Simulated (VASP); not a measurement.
# TaAgO3: the band gap up a ladder of functionals, part 3 of 5

Wanted: bands and gap of TaAgO3 from one functional after another. The start is a cell from a database of measured crystal structures.

VASP 6.6.1, plane waves and PAW; the level of theory is named at each step.

Still holding for the runs below: Spin-orbit coupling is off here; with elements this heavy it splits and shifts levels by tenths of an eV or more.

So far, least gap on mesh and path (eV): step 2 (bands, level LDA, k 3×3×3) 1.90; step 3 (bands, level PBEsol, k 3×3×3) 1.95; step 4 (bands, level r2SCAN, k 3×3×3) 2.37.

### Step 5. Bands with TB-mBJ, k 3×3×3

This step: TB-mBJ; plane waves and PAW (Ta_pv, Ag, O) (VASP 6.6.1).

TB-mBJ is a local potential fitted to gaps: it costs far less than a hybrid but gives no energy.

File INCAR:

```
SYSTEM = TaAgO3
PREC = Accurate
ENCUT = 520
EDIFF = 1E-06
NELM = 150
ISMEAR = 0
SIGMA = 0.02
LREAL = .FALSE.
ALGO = Normal
METAGGA = MBJ
LASPH = .TRUE.
NBANDS = 64
LORBIT = 11
LWAVE = .FALSE.
LCHARG = .FALSE.
KPAR = 2
NCORE = 4
```

File POSCAR:

```
TaAgO3
1.0
    2.7640500000      1.5958250116      4.5719666667
   -2.7640500000      1.5958250116      4.5719666667
    0.0000000000     -3.1916500231      4.5719666667
Ta Ag O
2 2 6
Direct
    0.0000000000      0.0000000000      0.0000000000
    0.5000000000      0.5000000000      0.5000000000
    0.2492000000      0.2492000000      0.2492000000
    0.7492000000      0.7492000000      0.7492000000
    0.8108000000      0.7009000000      0.2413000000
    0.2413000000      0.8108000000      0.7009000000
    0.7009000000      0.2413000000      0.8108000000
    0.7413000000      0.2009000000      0.3108000000
    0.2009000000      0.3108000000      0.7413000000
    0.3108000000      0.7413000000      0.2009000000
```

File KPOINTS:

```
Automatic mesh
0
Gamma
3 3 3
0 0 0
```

File KPOINTS_OPT:

```
Line mode
12
Line-mode
Reciprocal
  0.00000000   0.00000000   0.00000000 GAMMA
  0.50000000   0.00000000   0.00000000 L

  0.50000000   0.00000000   0.00000000 L
  0.50000000   0.24788857  -0.24788857 B1

  0.75211143   0.50000000   0.24788857 B
  0.50000000   0.50000000   0.50000000 Z

  0.50000000   0.50000000   0.50000000 Z
  0.00000000   0.00000000   0.00000000 GAMMA

  0.00000000   0.00000000   0.00000000 GAMMA
  0.37394429   0.00000000  -0.37394429 X

  0.62605571   0.37394429   0.00000000 Q
  0.50000000   0.50000000   0.00000000 F

  0.50000000   0.50000000   0.00000000 F
  0.62605571   0.62605571   0.24788857 P1

  0.62605571   0.62605571   0.24788857 P1
  0.50000000   0.50000000   0.50000000 Z

  0.50000000   0.00000000   0.00000000 L
  0.75211143   0.37394429   0.37394429 P
```

PAW data sets: Ta_pv, Ag and O (PBE family, release 64).

Run with:

```bash
$ mpirun -np 8 vasp_std
```

What it wrote:

```text
[... set-up lines as in an earlier step ...]
 entering main loop
       N       E                     dE             d eps       ncg     rms          rms(c)
DAV:   1     0.289343271205E+04    0.28934E+04   -0.41042E+04   768   0.127E+03
DAV:   2     0.216756319181E+04   -0.72587E+03   -0.67526E+03   856   0.363E+02
DAV:   3     0.211209324503E+04   -0.55470E+02   -0.54521E+02   920   0.103E+02
DAV:   4     0.211146467887E+04   -0.62857E+00   -0.62757E+00   848   0.115E+01
[...]
DAV:  49     0.213427378664E+04   -0.23816E-05   -0.55972E-12   384   0.486E-06    0.190E-06
DAV:  50     0.213427378791E+04    0.12720E-05   -0.17146E-12   384   0.301E-06    0.254E-06
DAV:  51     0.213427378726E+04   -0.65238E-06    0.87637E-13   384   0.239E-06
   1 F= 0.21342738E+04 E0= 0.21342738E+04  d E =-.912585E-13
 Start KPOINTS_OPT (optional k-point list driver)
k-point batch [1-6\108]
       N       E                     dE             ncg
DAV:   1     0.248905069256E+04    0.53982E+03      768
DAV:   2    -0.186369036281E+04   -0.43527E+04      856
DAV:   3    -0.215987899059E+04   -0.29619E+03      912
DAV:   4    -0.216320506744E+04   -0.33261E+01      920
DAV:   5    -0.216324737498E+04   -0.42308E-01     1000
DAV:   6    -0.216324788087E+04   -0.50589E-03      968
DAV:   7    -0.216324790460E+04   -0.23728E-04      832
DAV:   8    -0.216324790517E+04   -0.57147E-06      688
[...]
k-point batch [103-108\108]
       N       E                     dE             ncg
DAV:   1     0.255534636740E+04   -0.95677E+04      768
DAV:   2    -0.187751854478E+04   -0.44329E+04      864
DAV:   3    -0.217670262671E+04   -0.29918E+03      904
DAV:   4    -0.218005145368E+04   -0.33488E+01      904
DAV:   5    -0.218009280974E+04   -0.41356E-01      992
DAV:   6    -0.218009355772E+04   -0.74798E-03      936
DAV:   7    -0.218009359336E+04   -0.35633E-04      888
DAV:   8    -0.218009359393E+04   -0.57210E-06      688
```

Elapsed: 69 s, on 8 MPI ranks of Intel Xeon 6975P-C (Granite Rapids), shared host; peak memory 1.5 GiB.

Parts of OUTCAR (step 5):

```text
  Total     -142.5457766   -142.5457766   -142.3082481     -0.0000000     -0.0000000      0.0000000
  in kB    -1887.4674403  -1887.4674403  -1884.3222936     -0.0000000     -0.0000000      0.0000000
  external PRESSURE =   -1886.4190581 kB  Pullay stress =       0.0000000 kB

 POSITION                                       TOTAL-FORCE (eV/Angst)
 -----------------------------------------------------------------------------------
      0.00000      0.00000      0.00000         0.000000      0.000000      1.551438
      0.00000      0.00000      6.85795         0.000000      0.000000      1.551438
      0.00000      0.00000      3.41800         0.000000     -0.000000     -0.030881
      0.00000      0.00000     10.27595         0.000000     -0.000000     -0.030881
      0.30377      1.64226      8.01466        -0.150655     -1.205542     -0.506852
     -1.57413     -0.55806      8.01466         1.119358      0.472300     -0.506852
      1.27036     -1.08420      8.01466        -0.968703      0.733242     -0.506852
      1.49369      0.51162      5.72867         0.968703      0.733242     -0.506852
     -0.30377     -1.54939      5.72867         0.150655     -1.205542     -0.506852
     -1.18992      1.03777      5.72867        -1.119358      0.472300     -0.506852
 -----------------------------------------------------------------------------------
    total drift:                               -0.000000      0.000000      1.248513

  FREE ENERGIE OF THE ION-ELECTRON SYSTEM (eV)
  ---------------------------------------------------
  free  energy   TOTEN  =      2134.2737872581 eV

  energy  without entropy=     2134.2737872581  energy(sigma->0) =     2134.27378726

[... 2 parts as in an earlier step ...]

[... 1 further part left out ...]
[key lines of the parts left out:]
E-fermi :   5.4676
```

This functional is a potential without an energy, so its energies, forces and stress mean nothing and are not read.

Electronic bands along the path, in eV, zero at the valence-band top; v1 is the highest filled band, c1 the lowest empty one:

```csv
point,v4,v3,v2,v1,c1,c2,c3,c4
Γ,-0.59,-0.51,-0.38,-0.38,2.69,2.71,2.71,4.05
L,-0.24,-0.24,-0.04,-0.04,4.29,4.29,4.54,4.54
B1,-0.28,-0.28,-0.13,-0.13,3.70,3.70,4.74,4.74
jump to B,-0.28,-0.28,-0.13,-0.13,3.70,3.70,4.74,4.74
Z,-0.24,-0.24,-0.24,-0.24,4.26,4.26,4.67,4.67
Γ,-0.59,-0.51,-0.38,-0.38,2.69,2.71,2.71,4.05
X,-0.28,-0.22,-0.15,-0.10,3.21,4.35,4.48,4.80
jump to Q,-0.28,-0.22,-0.15,-0.10,3.21,4.35,4.48,4.80
F,-0.22,-0.13,-0.09,-0.03,2.57,4.42,4.65,4.80
P1,-0.27,-0.25,-0.17,-0.06,3.21,4.36,4.51,4.89
Z,-0.24,-0.24,-0.24,-0.24,4.26,4.26,4.67,4.67
jump to L,-0.24,-0.24,-0.04,-0.04,4.29,4.29,4.54,4.54
P,-0.27,-0.25,-0.17,-0.06,3.21,4.36,4.51,4.89
```

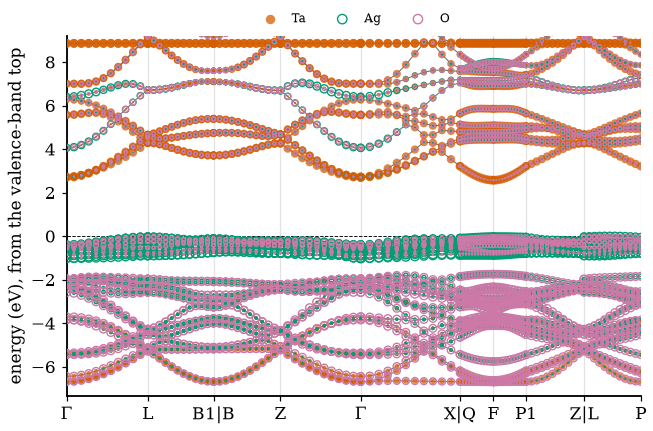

Electronic bands along the path; dots are coloured as in the legend, and their area grows with the weight.

The gap is 2.57 eV, indirect. Against LDA that is +0.67 eV; this run took 1.7 times the core time.

### Step 6. Bands with AM05, k 3×3×3

This step: AM05; plane waves and PAW (Ta_pv, Ag, O) (VASP 6.6.1).

AM05 is built from the electron gas and the surface model, and does well on lattice constants.

INCAR, as its differences from that of step 5:

```diff
@@ -4,3 +4,3 @@
 EDIFF = 1E-06
-NELM = 150
+NELM = 100
 ISMEAR = 0
@@ -9,5 +9,5 @@
 ALGO = Normal
-METAGGA = MBJ
+GGA = AM
+NBANDS = 64
 LASPH = .TRUE.
-NBANDS = 64
 LORBIT = 11
```

POSCAR is that of step 5.

KPOINTS is that of step 5.

KPOINTS_OPT is that of step 5.

Run with:

```bash
$ mpirun -np 8 vasp_std
```

What it wrote:

```text
[... set-up lines as in an earlier step ...]
 entering main loop
       N       E                     dE             d eps       ncg     rms          rms(c)
DAV:   1     0.690565924422E+03    0.69057E+03   -0.41416E+04   768   0.128E+03
DAV:   2    -0.411356503776E+02   -0.73170E+03   -0.68054E+03   856   0.366E+02
DAV:   3    -0.946617019352E+02   -0.53526E+02   -0.52712E+02   920   0.101E+02
DAV:   4    -0.952298577313E+02   -0.56816E+00   -0.56752E+00   848   0.110E+01
[...]
DAV:  12    -0.805585108845E+02    0.38106E-04   -0.11873E-04   864   0.613E-02    0.717E-02
DAV:  13    -0.805585057033E+02    0.51812E-05   -0.11602E-04   848   0.516E-02    0.116E-02
DAV:  14    -0.805585052695E+02    0.43382E-06   -0.40259E-06   864   0.106E-02
   1 F= -.80558505E+02 E0= -.80558505E+02  d E =-.508388E-57
 Start KPOINTS_OPT (optional k-point list driver)
k-point batch [1-6\108]
       N       E                     dE             ncg
DAV:   1     0.182816856458E+04   -0.12106E+03      768
DAV:   2    -0.239430026193E+04   -0.42225E+04      872
DAV:   3    -0.269116127454E+04   -0.29686E+03      888
DAV:   4    -0.269471036043E+04   -0.35491E+01      912
DAV:   5    -0.269475110118E+04   -0.40741E-01      872
DAV:   6    -0.269475201630E+04   -0.91512E-03      904
DAV:   7    -0.269475203785E+04   -0.21553E-04      832
DAV:   8    -0.269475203838E+04   -0.52499E-06      672
[...]
k-point batch [103-108\108]
       N       E                     dE             ncg
DAV:   1     0.190713004452E+04   -0.10216E+05      768
DAV:   2    -0.241064052608E+04   -0.43178E+04      864
DAV:   3    -0.271457589633E+04   -0.30394E+03      872
DAV:   4    -0.271817133944E+04   -0.35954E+01      896
DAV:   5    -0.271820126895E+04   -0.29930E-01      848
DAV:   6    -0.271820163026E+04   -0.36130E-03      872
DAV:   7    -0.271820164036E+04   -0.10103E-04      808
DAV:   8    -0.271820164074E+04   -0.37709E-06      672
```

The job ended after 43 s (8 MPI ranks; peak memory 1.4 GiB).

OUTCAR, selected parts (step 6):

```text
  Total        0.5843032      0.5843032      1.2230942      0.0000000      0.0000000      0.0000000
  in kB        7.7368364      7.7368364     16.1951517      0.0000000      0.0000000      0.0000000
  external PRESSURE =      10.5562749 kB  Pullay stress =       0.0000000 kB

 POSITION                                       TOTAL-FORCE (eV/Angst)
 -----------------------------------------------------------------------------------
      0.00000      0.00000      0.00000         0.000000      0.000000      0.287172
      0.00000      0.00000      6.85795         0.000000      0.000000      0.287172
      0.00000      0.00000      3.41800         0.000000     -0.000000     -0.020570
      0.00000      0.00000     10.27595         0.000000     -0.000000     -0.020570
      0.30377      1.64226      8.01466         0.180749     -0.723786     -0.088867
     -1.57413     -0.55806      8.01466         0.536443      0.518426     -0.088867
      1.27036     -1.08420      8.01466        -0.717191      0.205360     -0.088867
      1.49369      0.51162      5.72867         0.717191      0.205360     -0.088867
     -0.30377     -1.54939      5.72867        -0.180749     -0.723786     -0.088867
     -1.18992      1.03777      5.72867        -0.536443      0.518426     -0.088867
 -----------------------------------------------------------------------------------
    total drift:                                0.000000      0.000000     -0.001627

  FREE ENERGIE OF THE ION-ELECTRON SYSTEM (eV)
  ---------------------------------------------------
  free  energy   TOTEN  =       -80.5585052695 eV

  energy  without entropy=      -80.5585052695  energy(sigma->0) =      -80.55850527

[... 2 parts as in an earlier step ...]

[... 1 further part left out ...]
[key lines of the parts left out:]
E-fermi :   4.0571
```

The electronic bands at the labelled points (eV, zero at the valence-band top; v1 is the highest filled band, c1 the lowest empty one):

```csv
point,v4,v3,v2,v1,c1,c2,c3,c4
Γ,-0.77,-0.55,-0.17,-0.17,2.07,2.15,2.15,2.27
L,-0.26,-0.26,-0.07,-0.07,3.50,3.50,4.10,4.10
B1,-0.38,-0.38,-0.21,-0.21,3.28,3.28,4.35,4.35
jump to B,-0.38,-0.38,-0.21,-0.21,3.28,3.28,4.35,4.35
Z,-0.23,-0.23,-0.23,-0.23,3.45,3.45,4.28,4.28
Γ,-0.77,-0.55,-0.17,-0.17,2.07,2.15,2.15,2.27
X,-0.48,-0.29,-0.20,-0.11,2.70,3.95,4.11,4.30
jump to Q,-0.48,-0.29,-0.20,-0.11,2.70,3.95,4.11,4.30
F,-0.21,-0.18,-0.12,-0.09,1.96,4.02,4.29,4.47
P1,-0.48,-0.24,-0.24,-0.09,2.70,3.98,4.13,4.51
Z,-0.23,-0.23,-0.23,-0.23,3.45,3.45,4.28,4.28
jump to L,-0.26,-0.26,-0.07,-0.07,3.50,3.50,4.10,4.10
P,-0.48,-0.24,-0.24,-0.09,2.70,3.98,4.13,4.51
```

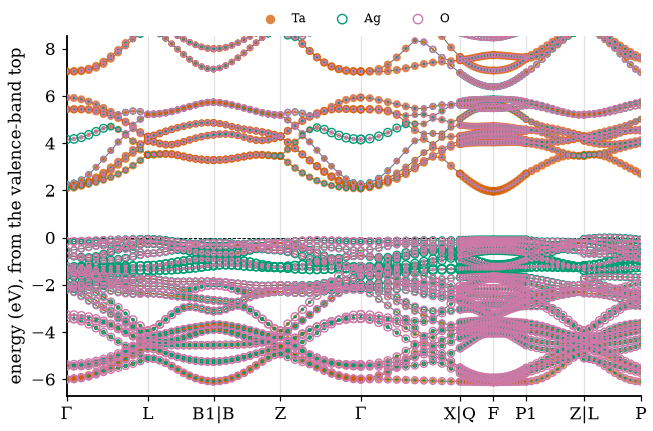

Electronic bands along the path; dots are coloured as in the legend, and their area grows with the weight.

The gap is 1.96 eV, indirect. Against LDA that is +0.06 eV; the cost is about the same.

### Step 7. Bands with SCAN, k 3×3×3

This step: SCAN; plane waves and PAW (Ta_pv, Ag, O) (VASP 6.6.1).

SCAN adds the kinetic-energy density; it is numerically more delicate than r2SCAN.

INCAR, as its differences from that of step 6:

```diff
@@ -9,5 +9,5 @@
 ALGO = Normal
-GGA = AM
+METAGGA = SCAN
+LASPH = .TRUE.
 NBANDS = 64
-LASPH = .TRUE.
 LORBIT = 11
```

POSCAR is that of step 6.

KPOINTS is that of step 6.

KPOINTS_OPT is that of step 6.

Run with:

```bash
$ mpirun -np 8 vasp_std
```

What it wrote:

```text
[... set-up lines as in an earlier step ...]
 entering main loop
       N       E                     dE             d eps       ncg     rms          rms(c)
DAV:   1     0.510011309331E+03    0.51001E+03   -0.42195E+04   768   0.130E+03
DAV:   2    -0.240185249507E+03   -0.75020E+03   -0.69723E+03   856   0.374E+02
DAV:   3    -0.296304687781E+03   -0.56119E+02   -0.55269E+02   912   0.105E+02
DAV:   4    -0.296887338039E+03   -0.58265E+00   -0.58186E+00   848   0.113E+01
[...]
DAV:  15    -0.255058245292E+03   -0.25167E-05   -0.22569E-06   640   0.850E-03    0.292E-03
DAV:  16    -0.255058263728E+03   -0.18436E-04   -0.34518E-07   456   0.503E-03    0.703E-04
DAV:  17    -0.255058264072E+03   -0.34434E-06   -0.37386E-08   456   0.129E-03
   1 F= -.25505826E+03 E0= -.25505826E+03  d E =-.374837E-46
 Start KPOINTS_OPT (optional k-point list driver)
k-point batch [1-6\108]
       N       E                     dE             ncg
DAV:   1     0.171650636945E+04   -0.23272E+03      768
DAV:   2    -0.265672732885E+04   -0.43732E+04      856
DAV:   3    -0.296401152733E+04   -0.30728E+03      872
DAV:   4    -0.296750115192E+04   -0.34896E+01      952
DAV:   5    -0.296752932072E+04   -0.28169E-01      824
DAV:   6    -0.296752979076E+04   -0.47004E-03      888
DAV:   7    -0.296752980611E+04   -0.15347E-04      832
DAV:   8    -0.296752980673E+04   -0.61537E-06      696
[...]
k-point batch [103-108\108]
       N       E                     dE             ncg
DAV:   1     0.179400225622E+04   -0.10329E+05      768
DAV:   2    -0.267444665481E+04   -0.44684E+04      864
DAV:   3    -0.298706831180E+04   -0.31262E+03      904
DAV:   4    -0.299040981401E+04   -0.33415E+01      880
DAV:   5    -0.299043033028E+04   -0.20516E-01      856
DAV:   6    -0.299043072562E+04   -0.39534E-03      888
DAV:   7    -0.299043073826E+04   -0.12645E-04      864
DAV:   8    -0.299043073875E+04   -0.48505E-06      696
```

The job ended after 3 min (8 MPI ranks; peak memory 1.5 GiB; 21 min of CPU time).

From OUTCAR (step 7):

```text
  Total        0.1796818      0.1796818      0.3831584      0.0000000      0.0000000      0.0000000
  in kB        2.3791907      2.3791907      5.0734514      0.0000000      0.0000000      0.0000000
  external PRESSURE =       3.2772776 kB  Pullay stress =       0.0000000 kB

 POSITION                                       TOTAL-FORCE (eV/Angst)
 -----------------------------------------------------------------------------------
      0.00000      0.00000      0.00000         0.000000      0.000000      0.063704
      0.00000      0.00000      6.85795         0.000000      0.000000      0.063704
      0.00000      0.00000      3.41800         0.000000     -0.000000     -0.001559
      0.00000      0.00000     10.27595         0.000000     -0.000000     -0.001559
      0.30377      1.64226      8.01466         0.103883     -0.689255     -0.020715
     -1.57413     -0.55806      8.01466         0.544971      0.434593     -0.020715
      1.27036     -1.08420      8.01466        -0.648854      0.254662     -0.020715
      1.49369      0.51162      5.72867         0.648854      0.254662     -0.020715
     -0.30377     -1.54939      5.72867        -0.103883     -0.689255     -0.020715
     -1.18992      1.03777      5.72867        -0.544971      0.434593     -0.020715
 -----------------------------------------------------------------------------------
    total drift:                               -0.000000      0.000000     -0.026202

  FREE ENERGIE OF THE ION-ELECTRON SYSTEM (eV)
  ---------------------------------------------------
  free  energy   TOTEN  =      -255.0582640724 eV

  energy  without entropy=     -255.0582640724  energy(sigma->0) =     -255.05826407

[... 2 parts as in an earlier step ...]

[... 1 further part left out ...]
[key lines of the parts left out:]
E-fermi :   3.7695
```

The electronic bands at the labelled points (eV, zero at the valence-band top; v1 is the highest filled band, c1 the lowest empty one):

```csv
point,v4,v3,v2,v1,c1,c2,c3,c4
Γ,-0.79,-0.54,-0.20,-0.20,2.44,2.49,2.49,2.73
L,-0.27,-0.27,-0.06,-0.06,3.92,3.92,4.46,4.46
B1,-0.37,-0.37,-0.20,-0.20,3.62,3.62,4.70,4.70
jump to B,-0.37,-0.37,-0.20,-0.20,3.62,3.62,4.70,4.70
Z,-0.24,-0.24,-0.24,-0.24,3.87,3.87,4.63,4.63
Γ,-0.79,-0.54,-0.20,-0.20,2.44,2.49,2.49,2.73
X,-0.46,-0.29,-0.20,-0.11,3.05,4.29,4.45,4.67
jump to Q,-0.46,-0.29,-0.20,-0.11,3.05,4.29,4.45,4.67
F,-0.22,-0.19,-0.12,-0.08,2.32,4.36,4.63,4.81
P1,-0.46,-0.25,-0.24,-0.09,3.05,4.32,4.47,4.86
Z,-0.24,-0.24,-0.24,-0.24,3.87,3.87,4.63,4.63
jump to L,-0.27,-0.27,-0.06,-0.06,3.92,3.92,4.46,4.46
P,-0.46,-0.25,-0.24,-0.09,3.05,4.32,4.47,4.86
```

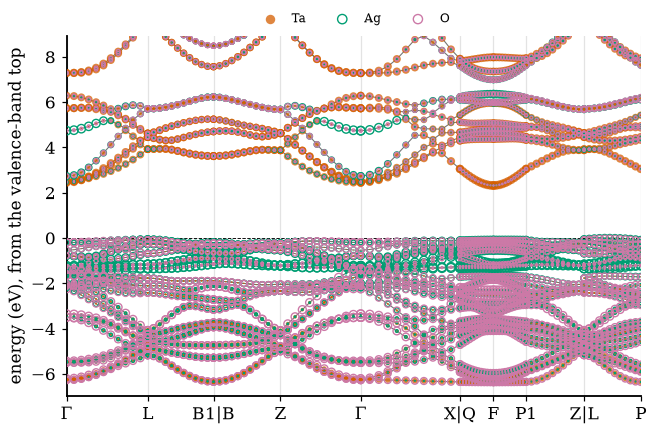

Electronic bands along the path; dots are coloured as in the legend, and their area grows with the weight.

The gap is 2.32 eV, indirect. Against LDA that is +0.42 eV; this run took 4.3 times the core time.

(Continued in part 4 of 5.)

[Lines on the potential files, build, host, timing and source positions are cut from VASP's logs without a mark.]

[Logs are printed without paths, hosts, clocks, repeated set-up lines and the standing remarks that a program may print on its own settings, such as how far it seeks lower states.]

[Hosts, paths, dates, database ids (printed as entryN), source tags and the programs' standing remarks are cut or masked in the printed files.]

[A measured line is paired with the nearest computed mode of its activity, which favours agreement.]

[In band tables of VASP the shares of atoms and orbitals are scaled to a sum of 1 inside the atoms' spheres.]
